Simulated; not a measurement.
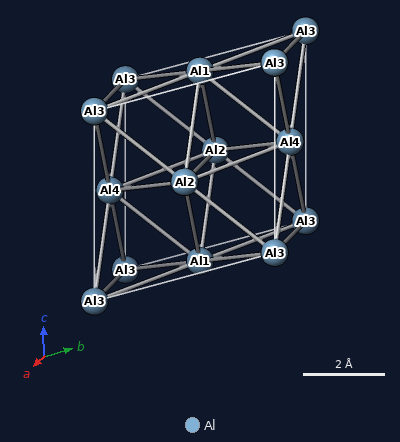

The structure as given in the input (ball-and-stick view of the reduced cell, seen slightly off an axis; atoms are numbered from 1 in the order of the input). Near neighbours in the crystal (not all of them lie inside the picture): Al has 12 Al at 2.83 to 2.84 Å.

**Run report: Al, single-point calculation**

The run: single-point calculation of Al (C2/m, 4 atoms in the cell). Method and program: DFT PBE, scalar-relativistic, plane waves, PAW, no spin polarisation.

The structure derives from an entry of the Crystallography Open Database. It belongs to a series of runs on one base structure; here: band edges of the strained film's bulk. Figures and captions count atoms from 1; the log counts them from 0 in places.

### The input
```yaml
crystal:
  lattice:
    - [5.6802108526, 4.0584e-06, 0.0089362869]
    - [-2.8401019116, 4.9192089264, -0.0089362869]
    - [-1.4163555684, 0.8177332687, 2.3076234465]
  atoms:
    - { symbol: Al, position: [0.0, 0.5, 0.0] }
    - { symbol: Al, position: [0.5, 0.5, 0.0] }
    - { symbol: Al, position: [0.0, 0.0, 0.0] }
    - { symbol: Al, position: [0.5, 0.0, 0.0] }
basis:
  ecutwfc: 420
kpoints:
  mp_grid: { grid: [6, 6, 15] }
hamiltonian:
  xc: pbe
scf:
  occupations: { method: gaussian, width: 0.1 }
output:
  forces: true
  stress: true
  eigenvalues: true
```

Run on 8 threads of Intel Xeon @ 2.50GHz (Skylake/Cascade Lake), 32 GiB of memory available, shared host.

Run as:
```bash
dft run input.yaml --threads 8 --pin off --max-ram 20480MiB --backend cpu --events-out ev --progress --plain --runs-dir out
```

### The program's output
```
Engine: dft, x86_64-unknown-linux-gnu
Pseudopotentials: kind: paw
Pseudopotential: Al, paw, valence charge 3, recommended cutoff 420 eV (normal), Al.paw
Functional definition: PBE
  parameter kappa = 0.804
  parameter beta = 0.06672455060314922
  exchange = pbe_x(kappa = kappa, mu = beta*pi^2/3)
  correlation = pbe_c(beta = beta)
Crystal: 4 atoms, lattice volume = 64.563 Å³
Basis set: ecut = 420 eV, 1305 PW (Γ), exchange–correlation on 80×80×40 points (8 copies of the dense FFT grid, shifted against one another)
Bands: 10, of which v1, the nominal top of the filled ones, is band 6 counted from 1 (5 counted from 0)
Symmetry: 16 space group operations
Space group: C2/m (ITA 12), of the structure as read, at distance tolerance 4.0e-5 Å
k-points: 160 of 540
Non-local potential: Al, projectors of the file, l = 0: 2, l = 1: 2, l = 2: 1
PAW form: soft (Blöchl's): semilocal exchange-correlation on the pseudo side does not see the compensation charge
PAW one-centre angular grid: Al, 110 points (default); XC on 64 Gauss nodes
Initial density: superposition of atomic densities (neutral atoms: chi_scale 0, normalization atom), corrected by the library's trained network
Initial wavefunctions: pseudopotential atomic-orbital guess
Functional: x = pbe(κ = 0.804, μ = 0.2195149727645171), c = pbe(β = 0.06672455060314922)
SCF iter   1: F=—  HF=-2150.031630 eV  |F-HF|=—  |Δ(HF+E_count)|=         —  Δρ=5.49e-4  dr2=9.19e-5  ethr=1.77e-3  ⟨swp⟩=6.2  Hψ=12602  notcnv=0
preconditioner: auto → none  [metal: Δε(μ)=0.028 eV  Ē_g=7.106 eV  σ=0.100 eV  W_gap=0.16  n_scr=6 (ndim 8)  ℏωp=16.0 eV  f_vac=0.000  D(μ)=1.19/eV (n_scr^D=6)  sad-step TF]
SCF iter   2: F=—  HF=-2150.031864 eV  |F-HF|=—  |Δ(HF+E_count)|=   2.34e-4  Δρ=3.30e-4  dr2=3.85e-5  ethr=7.66e-7  ⟨swp⟩=2.0  Hψ=3643  notcnv=0
SCF iter   3: F=—  HF=-2150.031894 eV  |F-HF|=—  |Δ(HF+E_count)|=   2.97e-5  Δρ=4.63e-5  dr2=1.38e-6  ethr=3.21e-7  ⟨swp⟩=2.0  Hψ=2420  notcnv=0
SCF iter   4: F=—  HF=-2150.031894 eV  |F-HF|=—  |Δ(HF+E_count)|=   2.32e-7  Δρ=2.02e-5  dr2=2.45e-7  ethr=1.15e-8  ⟨swp⟩=1.0  Hψ=1566  notcnv=0
iter 5 did not close the SCF: its close was put off for the readings that it lacked (scf_convergence_deferred on its scf_iter line)
SCF iter   5: F=-2150.031894 eV  HF=-2150.031894 eV  |F-HF|=2.55e-10  |Δ(HF+E_count)|=   1.08e-8  Δρ=1.57e-6  dr2=1.60e-9  ethr=2.04e-9  ⟨swp⟩=1.0  Hψ=1566  notcnv=0
SCF iter   6: F=-2150.031894 eV  HF=-2150.031894 eV  |F-HF|=1.86e-11  |Δ(HF+E_count)|=  1.15e-10  Δρ=3.87e-7  dr2=9.67e-11  ethr=1.33e-11  ⟨swp⟩=1.8  Hψ=5341  notcnv=0
SCF 1 converged in 6 iterations: F = -2150.031894 eV  dr2 = 9.67e-11
  greatest PAW one-centre occupation: 0.448 electrons in one spin orbital (limit 2), on the Al atom at site 3 (counted from 0), in its partial waves of l = 0
SCF converged after 6 iterations
Free energy (F): -2150.031894 eV
Harris-Foulkes:  -2150.031894 eV  (|F-HF|=1.86e-11)
Internal energy: -2150.025941 eV  (E = F + TS)
E sigma→0 (E₀):  -2150.028917 eV
Entropy (-TS):   -0.005953 eV (-1.488 meV/atom)
Fermi energy:    8.167066 eV
--- Per-component energies (eV) ---
  E_band       = 44.283739
  E_kinetic    = 92.368921
  E_local      = 40.931677  (includes V_loc(G=0)·N_el)
  E_nonlocal   = 41.482057
  E_hartree    = 0.431410
  E_xc         = -159.512693
  E_vxc        = -116.588764  (∫ρ·V_xc dr)
  E_paw        = -1869.502325  (= ΣΔE_a)
  E_vpaw       = -14.772970  (= ΣTr[D̂ρ^β])
  E_aug_tail   = -0.000009  (compensation charges beyond the density's cutoff)
  E_ewald      = -296.224979
  E_smearing   = -0.005953  (= −TS)
  E_closure    = 0.000000  (closes the sum)
  Σ components = -2150.031894   (vs F -2150.031894, Δ=0.00e0)
--- Forces (eV/Å), atoms counted from 1 ---
  atom   1  Al     0.00000000    -0.00000000     0.00000000
  atom   2  Al     0.00000000     0.00000000     0.00000000
  atom   3  Al     0.00000000     0.00000000     0.00000000
  atom   4  Al    -0.00000000     0.00000000     0.00000000
  max |Σ_I F_I| component: 9.86e-32 eV/Å
--- Stress (GPa, compression-positive) ---
        2.874405      -0.183476      -0.025092
       -0.183476       2.662545       0.014487
       -0.025092       0.014487       0.042136
  P = ⅓ Tr σ = 1.8597 GPa (18.597 kbar)
--- Band table (eV; the first three rows and the last of 160) ---
  k-point 0: bands = ["-3.1046", "3.4885", "3.4885", "3.7402", "3.7402", "5.1785", "6.5304", "13.4221", "13.8340", "13.9859"]
  k-point 1: bands = ["-2.9815", "3.1315", "3.1315", "4.3292", "4.3292", "4.6191", "7.3134", "11.9952", "13.9381", "14.9196"]
  k-point 2: bands = ["-2.6128", "2.9026", "2.9026", "3.8809", "5.2515", "5.2515", "8.7038", "10.2721", "14.2507", "15.6389"]
  k-point 159: bands = ["0.8741", "2.0678", "6.8525", "6.8525", "7.3982", "7.3982", "8.5246", "8.5246", "8.6995", "9.6782"]
```

### Summary

```json
{"quantity": "outcome", "value": "converged"}
{"quantity": "space group (tolerance 0.01 Å)", "value": "C2/m (12)"}
{"quantity": "electrons treated", "value": "12"}
{"quantity": "free energy", "value": "−2150.0319 eV"}
{"quantity": "Fermi energy", "value": "8.167 eV"}
{"quantity": "gap on the k-point mesh", "value": "none (metallic)"}
{"quantity": "pressure", "value": "1.86 GPa"}
{"quantity": "largest force (length of the vector)", "value": "under 0.001 eV/Å"}
{"quantity": "wall time", "value": "0.99 s (CPU time 5.9 s)"}
{"quantity": "peak memory", "value": "0.49 GiB"}
```
